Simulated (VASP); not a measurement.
# Which magnetic order does Mn3Si take?

Is Mn3Si a ferromagnet or an antiferromagnet at this level? The start is a cell from a database of measured crystal structures.

Method: PBE, spin-polarised, from parallel moments; plane waves and PAW (Mn_pv, Si), in the first sound run; inputs show where later runs differ, in VASP 6.6.1.

**1. Set-up**

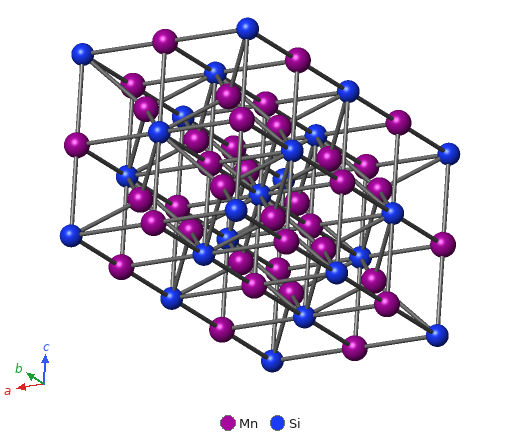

The starting structure, seen from a free direction (manganese purple, silicon blue). 1×2×1 cells are drawn. This picture shows the conventional cell, with its axes. Some periodic images of atoms are drawn too.

**2. Magnetic order, 4 atoms, start order ferro**

Each run starts from other signs of the moments at the same geometry and cutoff; gentle mixing helps it keep them. Any wave vector in a name is a fraction of the reciprocal vectors of the first cell as typed.

The input, INCAR:

```
SYSTEM = Mn3Si
PREC = Accurate
ENCUT = 350
EDIFF = 1E-06
NELM = 150
ISMEAR = -1
SIGMA = 0.1
LREAL = .FALSE.
ALGO = Normal
GGA = PE
NBANDS = 33
ISPIN = 2
MAGMOM = 3.5 3.5 3.5 0
LASPH = .TRUE.
LMAXMIX = 4
LORBIT = 11
LWAVE = .FALSE.
LCHARG = .TRUE.
KPAR = 4
AMIX = 0.2
BMIX = 1E-04
AMIX_MAG = 0.8
BMIX_MAG = 1E-04
```

The input, POSCAR:

```
Mn3Si
1.0
    0.0000000000      2.8610000000      2.8610000000
    2.8610000000      0.0000000000      2.8610000000
    2.8610000000      2.8610000000      0.0000000000
Mn Si
3 1
Direct
    0.5000000000      0.5000000000      0.5000000000
    0.2500000000      0.2500000000      0.2500000000
    0.7500000000      0.7500000000      0.7500000000
    0.0000000000      0.0000000000      0.0000000000
```

The input, KPOINTS:

```
Automatic mesh
0
Gamma
10 10 10
0 0 0
```

Potentials, in the order of the species: Mn_pv and Si (PBE family, release 64).

Started as:

```bash
> mpirun -np 4 vasp_std
```

The program printed:

```text
[banner, memory and clock lines left out]
running    4 mpi-ranks, on    1 nodes
 distrk:  each k-point on    1 cores,    4 groups
 distr:  one band on    1 cores,    1 groups

 POSCAR found type information on POSCAR MnSi
 POSCAR found :  2 types and       4 ions
 LDA part: xc-table for (Slater+PW92), standard interpolation
 POSCAR, INCAR and KPOINTS ok, starting setup
 FFT: planning ... GRIDC
 FFT: planning ... GRID_SOFT
 FFT: planning ... GRID
 WAVECAR not read
 entering main loop
       N       E                     dE             d eps       ncg     rms          rms(c)
DAV:   1     0.413272479213E+03    0.41327E+03   -0.19272E+04  6444   0.131E+03
DAV:   2    -0.134370823141E+02   -0.42671E+03   -0.40597E+03  6228   0.416E+02
DAV:   3    -0.352219232464E+02   -0.21785E+02   -0.21218E+02  6988   0.109E+02
DAV:   4    -0.355588513890E+02   -0.33693E+00   -0.33617E+00  6697   0.136E+01
DAV:   5    -0.355651280000E+02   -0.62766E-02   -0.62761E-02  6879   0.190E+00    0.280E+01
DAV:   6    -0.338161584092E+02    0.17490E+01   -0.95571E+00  6859   0.359E+01    0.182E+01
DAV:   7    -0.349732701194E+02   -0.11571E+01   -0.12008E+01  6356   0.296E+01    0.181E+01
DAV:   8    -0.334177086361E+02    0.15556E+01   -0.26834E+00  6388   0.179E+01    0.583E+00
DAV:   9    -0.335137179191E+02   -0.96009E-01   -0.22015E-01  7233   0.376E+00    0.446E+00
DAV:  10    -0.335580998707E+02   -0.44382E-01   -0.27741E-01  7002   0.665E+00    0.229E+00
DAV:  11    -0.335800368507E+02   -0.21937E-01   -0.59131E-02  6533   0.218E+00    0.139E+00
DAV:  12    -0.335927225798E+02   -0.12686E-01   -0.51591E-02  7676   0.182E+00    0.113E+00
DAV:  13    -0.336017339222E+02   -0.90113E-02   -0.74246E-03  6642   0.569E-01    0.104E+00
DAV:  14    -0.336100340879E+02   -0.83002E-02   -0.54593E-03  7863   0.525E-01    0.104E+00
DAV:  15    -0.336181978626E+02   -0.81638E-02   -0.67838E-03  7378   0.574E-01    0.109E+00
DAV:  16    -0.335560887377E+02    0.62109E-01   -0.29262E-01  6754   0.421E+00    0.138E+00
DAV:  17    -0.336250164110E+02   -0.68928E-01   -0.37043E-01  6722   0.604E+00    0.116E+00
DAV:  18    -0.337048856771E+02   -0.79869E-01   -0.39808E-01  7021   0.481E+00    0.156E+00
DAV:  19    -0.336708067456E+02    0.34079E-01   -0.10037E-01  6465   0.289E+00    0.149E+00
DAV:  20    -0.336519853573E+02    0.18821E-01   -0.19200E-02  7592   0.981E-01    0.137E+00
DAV:  21    -0.335924675931E+02    0.59518E-01   -0.23615E-01  6828   0.344E+00    0.975E-01
DAV:  22    -0.334828397511E+02    0.10963E+00   -0.51839E-01  7327   0.548E+00    0.238E+00
DAV:  23    -0.334691473298E+02    0.13692E-01   -0.48588E-02  7069   0.150E+00    0.273E+00
DAV:  24    -0.334762358844E+02   -0.70886E-02   -0.20365E-03  6394   0.429E-01    0.270E+00
DAV:  25    -0.334809916290E+02   -0.47557E-02   -0.31010E-04  7861   0.179E-01    0.265E+00
DAV:  26    -0.335012728215E+02   -0.20281E-01   -0.41234E-03  7109   0.757E-01    0.239E+00
DAV:  27    -0.335368445876E+02   -0.35572E-01   -0.20254E-02  7685   0.156E+00    0.185E+00
DAV:  28    -0.335645266408E+02   -0.27682E-01   -0.27531E-02  7787   0.158E+00    0.135E+00
DAV:  29    -0.335801623043E+02   -0.15636E-01   -0.18351E-02  8153   0.109E+00    0.112E+00
DAV:  30    -0.335865963715E+02   -0.64341E-02   -0.55241E-03  7836   0.458E-01    0.104E+00
[...]
DAV:  64    -0.337407327086E+02   -0.87868E-03   -0.68042E-04  6494   0.223E-01    0.242E-01
DAV:  65    -0.337409527277E+02   -0.22002E-03   -0.15152E-04  6969   0.862E-02    0.184E-01
DAV:  66    -0.337403519508E+02    0.60078E-03   -0.51574E-04  6590   0.201E-01    0.276E-01
DAV:  67    -0.337408427925E+02   -0.49084E-03   -0.30745E-04  6463   0.152E-01    0.181E-01
DAV:  68    -0.337410244330E+02   -0.18164E-03   -0.13011E-04  6936   0.824E-02    0.126E-01
DAV:  69    -0.337411063898E+02   -0.81957E-04   -0.69184E-05  6831   0.542E-02    0.935E-02
DAV:  70    -0.337411736092E+02   -0.67219E-04   -0.11530E-04  7029   0.795E-02    0.324E-02
DAV:  71    -0.337410986415E+02    0.74968E-04   -0.14160E-04  6573   0.106E-01    0.101E-01
DAV:  72    -0.337411788978E+02   -0.80256E-04   -0.24428E-04  6595   0.131E-01    0.182E-02
DAV:  73    -0.337411800912E+02   -0.11934E-05   -0.10504E-05  5530   0.293E-02    0.185E-02
DAV:  74    -0.337411811838E+02   -0.10926E-05   -0.67580E-06  5384   0.234E-02    0.590E-03
DAV:  75    -0.337411811439E+02    0.39897E-07   -0.10811E-06  3723   0.982E-03
   1 F= -.33741181E+02 E0= -.33693325E+02  d E =-.957123E-01  mag=     1.0284
```

Elapsed: 3.2 min, on 4 MPI ranks of Intel Xeon Platinum 8375C at 2.90GHz (Ice Lake), shared host; peak memory 0.82 GiB.

The logs omit lines about the potential files and the build; timing stands in the text.

Parts of OUTCAR (step 2):

```text
ion  position               nearest neighbor table
   1  0.500  0.500  0.500-   2 2.48   2 2.48   2 2.48   3 2.48   3 2.48   3 2.48   3 2.48   2 2.48
                             4 2.86   4 2.86   4 2.86   4 2.86   4 2.86   4 2.86
   2  0.250  0.250  0.250-   4 2.48   4 2.48   4 2.48   1 2.48   1 2.48   1 2.48   4 2.48   1 2.48
                             3 2.86   3 2.86   3 2.86   3 2.86   3 2.86   3 2.86
   3  0.750  0.750  0.750-   1 2.48   1 2.48   1 2.48   4 2.48   4 2.48   4 2.48   4 2.48   1 2.48
                             2 2.86   2 2.86   2 2.86   2 2.86   2 2.86   2 2.86
   4  0.000  0.000  0.000-   3 2.48   3 2.48   3 2.48   2 2.48   2 2.48   2 2.48   3 2.48   2 2.48
                             1 2.86   1 2.86   1 2.86   1 2.86   1 2.86   1 2.86

  LATTYP: Found a face centered cubic cell.
 ALAT       =     5.7220000000

 Subroutine GETGRP returns: Found 48 space group operations
 (whereof 48 operations were pure point group operations)

The static configuration has the point symmetry O_h .

 Found     47 irreducible k-points:

   k-points           NKPTS =     47   k-points in BZ     NKDIM =     47   number of bands    NBANDS=     33

   dimension x,y,z NGX =    28 NGY =   28 NGZ =   28
   dimension x,y,z NGXF=    56 NGYF=   56 NGZF=   56

   ENCUT  =  350.0 eV  25.72 Ry    5.07 a.u.   6.17  6.17  6.17*2*pi/ulx,y,z

   NELECT =      43.0000    total number of electrons

 k-points in reciprocal lattice and weights: Automatic mesh
   0.00000000  0.00000000  0.00000000       0.001
   0.10000000  0.00000000  0.00000000       0.008
   0.20000000  0.00000000  0.00000000       0.008
   0.30000000  0.00000000  0.00000000       0.008
   0.40000000  0.00000000  0.00000000       0.008
   0.50000000  0.00000000  0.00000000       0.004
   0.10000000  0.10000000  0.00000000       0.006
   0.20000000  0.10000000  0.00000000       0.024
   0.30000000  0.10000000  0.00000000       0.024
[...]
-0.30000000  0.40000000  0.20000000       0.024
  -0.30000000  0.50000000  0.20000000       0.012

 average (electrostatic) potential at core
       1 -64.3947       2 -64.2555       3 -64.2555       4 -78.9040

 E-fermi :  10.3322

 spin component 1
 k-point     1 :       0.0000    0.0000    0.0000
  band No.  band energies     occupation
    ...
     16       7.7147      1.00000
     17       7.7147      1.00000
     18       7.7147      1.00000
     19      10.1647      0.84223
     20      10.1648      0.84219
     21      11.0893      0.00051
     22      11.0893      0.00051
     23      11.0893      0.00051
     24      11.5704      0.00000
     25      11.5704      0.00000
    ...

 k-point     2 :       0.1000    0.0000    0.0000
  band No.  band energies     occupation
    ...
     16       7.6690      1.00000
     17       7.7095      1.00000
     18       7.7095      1.00000
     19      10.1439      0.86798
     20      10.1439      0.86794
     21      10.9105      0.00307
     22      10.9676      0.00174
     23      10.9677      0.00174
     24      11.5543      0.00000
     25      11.5543      0.00000
    ...

 k-point     3 :       0.2000    0.0000    0.0000
  band No.  band energies     occupation
    ...
     16       7.5512      1.00000
     17       7.7244      1.00000
     18       7.7244      1.00000
     19      10.0841      0.92279
     20      10.0842      0.92277
     21      10.5898      0.07071
     22      10.6899      0.02720
     23      10.6899      0.02720
     24      11.4511      0.00001
     25      11.4511      0.00001
    ...

 k-point     4 :       0.3000    0.0000    0.0000
  band No.  band energies     occupation
    ...
     16       7.6259      1.00000
     17       8.0721      1.00000
     18       8.0721      1.00000
     19       9.9842      0.97013
     20       9.9842      0.97012
     21      10.3374      0.48703
     22      10.3921      0.35455
     23      10.3921      0.35452
     24      11.2326      0.00012
     25      11.2326      0.00012
    ...

 k-point     5 :       0.4000    0.0000    0.0000
  band No.  band energies     occupation
    ...
     19       9.8720      0.99007
     20       9.8721      0.99006
     21      10.0435      0.94723
     22      10.1564      0.85296
     23      10.1564      0.85293
     24      10.9759      0.00160
     25      10.9759      0.00160
     26      11.3492      0.00004
     27      14.7590      0.00000
     28      14.7590      0.00000
    ...

 k-point     6 :       0.5000    0.0000    0.0000
  band No.  band energies     occupation
    ...
     19       9.8183      0.99417
     20       9.8578      0.99137
     21       9.8578      0.99137
     22      10.0118      0.96100
     23      10.0118      0.96099
     24      10.8557      0.00530
     25      10.8557      0.00530
     26      11.1167      0.00039
     27      14.7515      0.00000
     28      14.7515      0.00000
    ...

  Total       -2.5631949     -2.5631949     -2.5631949     -0.0000000     -0.0000000     -0.0000000
  in kB      -87.6816351    -87.6816351    -87.6816351     -0.0000000     -0.0000000     -0.0000000
  external PRESSURE =     -87.6816351 kB  Pullay stress =       0.0000000 kB

  energy-cutoff  :      350.00
  volume of cell :       46.84
      direct lattice vectors                 reciprocal lattice vectors
     0.000000000  2.861000000  2.861000000    -0.174764069  0.174764069  0.174764069
     2.861000000  0.000000000  2.861000000     0.174764069 -0.174764069  0.174764069
     2.861000000  2.861000000  0.000000000     0.174764069  0.174764069 -0.174764069

 POSITION                                       TOTAL-FORCE (eV/Angst)
 -----------------------------------------------------------------------------------
      2.86100      2.86100      2.86100         0.000000     -0.000000      0.000000
      1.43050      1.43050      1.43050         0.000000      0.000000      0.000000
      4.29150      4.29150      4.29150        -0.000000     -0.000000     -0.000000
      0.00000      0.00000      0.00000         0.000000     -0.000000      0.000000
 -----------------------------------------------------------------------------------
    total drift:                                0.000000      0.000000      0.000000

  FREE ENERGIE OF THE ION-ELECTRON SYSTEM (eV)
  ---------------------------------------------------
  free  energy   TOTEN  =       -33.7411811439 eV

  energy  without entropy=      -33.6454688817  energy(sigma->0) =      -33.69332501

 total charge
# of ion       s       p       d       tot
------------------------------------------
    1        0.372   6.345   5.077  11.794
    2        0.333   6.349   5.216  11.898
    3        0.333   6.349   5.216  11.898
    4        0.720   0.893   0.000   1.613
--------------------------------------------------
tot          1.759  19.936  15.509  37.204

 magnetization (x)
# of ion       s       p       d       tot
------------------------------------------
    1        0.028   0.029   2.584   2.640
    2       -0.009  -0.017  -0.818  -0.844
    3       -0.009  -0.017  -0.818  -0.844
    4        0.023   0.024   0.000   0.047
--------------------------------------------------
tot          0.033   0.018   0.947   0.999

[... 6 further parts left out ...]
```

The magnetic state follows from one typed start and may not be the lowest.

This step gave:

```yaml
electronic_cycles: 75
electrons: 43
free_energy_toten: -33.74 eV
energy_at_zero_smearing: -33.69 eV
fermi_energy: 10.33 eV
moment_of_the_cell_from_the_last_line_of_the_log: 1.03 μB
metallic: yes
```

Spin moment in the PAW sphere by atom:

| atom | spin moment in the PAW sphere (μB) |
| --- | --- |
| Mn1 | 2.64 |
| Mn2 | -0.84 |
| Mn3 | -0.84 |
| Si4 | 0.05 |

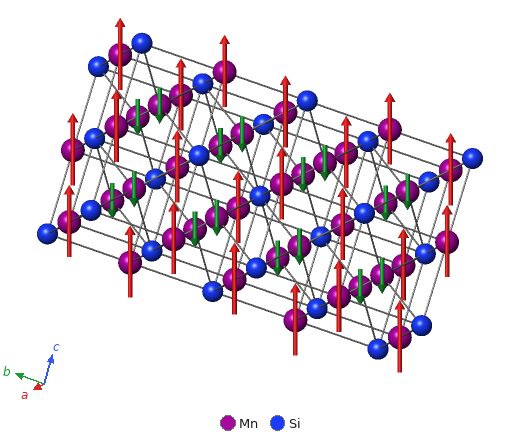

Spin moment in the PAW sphere as arrows, the longest 2.64 μB. Up and down stand for the sign. Arrows give size and sign along the axis of quantisation, drawn up and down the page. Each arrow also spans its atom, so small moments look longer than they are. The two directions have two colours. 1×2×1 conventional cells are drawn. Some periodic images of atoms are drawn too.

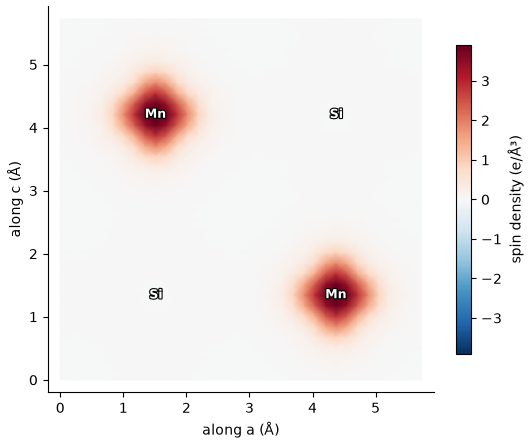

Spin density in the ac plane of the conventional cell at fractional y = 0.000, with atoms of Mn and Si within 0.2 Å of it. The map starts off the cell's origin, so that atoms lie inside it.

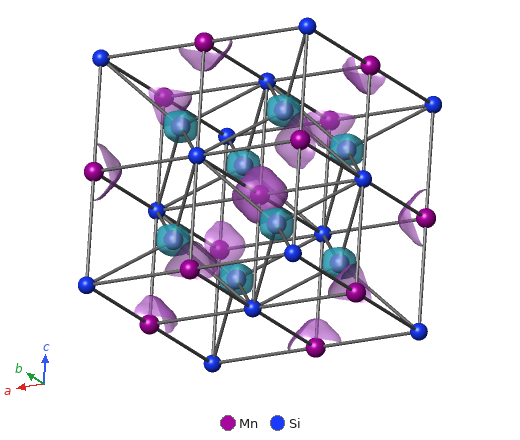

Surfaces of spin density = ±0.7 e/Å³, which hold about 50 % of the integral of its size. The two colours are the two signs.

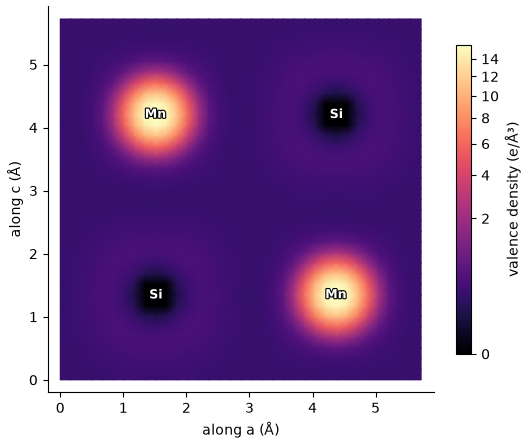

Valence density in the ac plane of the conventional cell at fractional y = 0.000, with atoms of Mn and Si within 0.2 Å of it. It is the smooth field of the valence electrons, not physical close to the nuclei. The map starts off the cell's origin, so that atoms lie inside it. The colour scale is stretched toward low values.

The largest moment at the end is 2.64 μB, and the moments of the cell sum to 1.03 μB.

(Continued in part 2 of 3.)

[Lines on the potential files, build, host, timing and source positions are cut from VASP's logs without a mark.]

[Logs are printed without paths, hosts, clocks, repeated set-up lines and the standing remarks that a program may print on its own settings, such as how far it seeks lower states.]

[Hosts, paths, dates, database ids (printed as entryN), source tags and the programs' standing remarks are cut or masked in the printed files.]

[Runs that stopped without an error message from VASP are left out.]

[In band tables of VASP the shares of atoms and orbitals are scaled to a sum of 1 inside the atoms' spheres.]
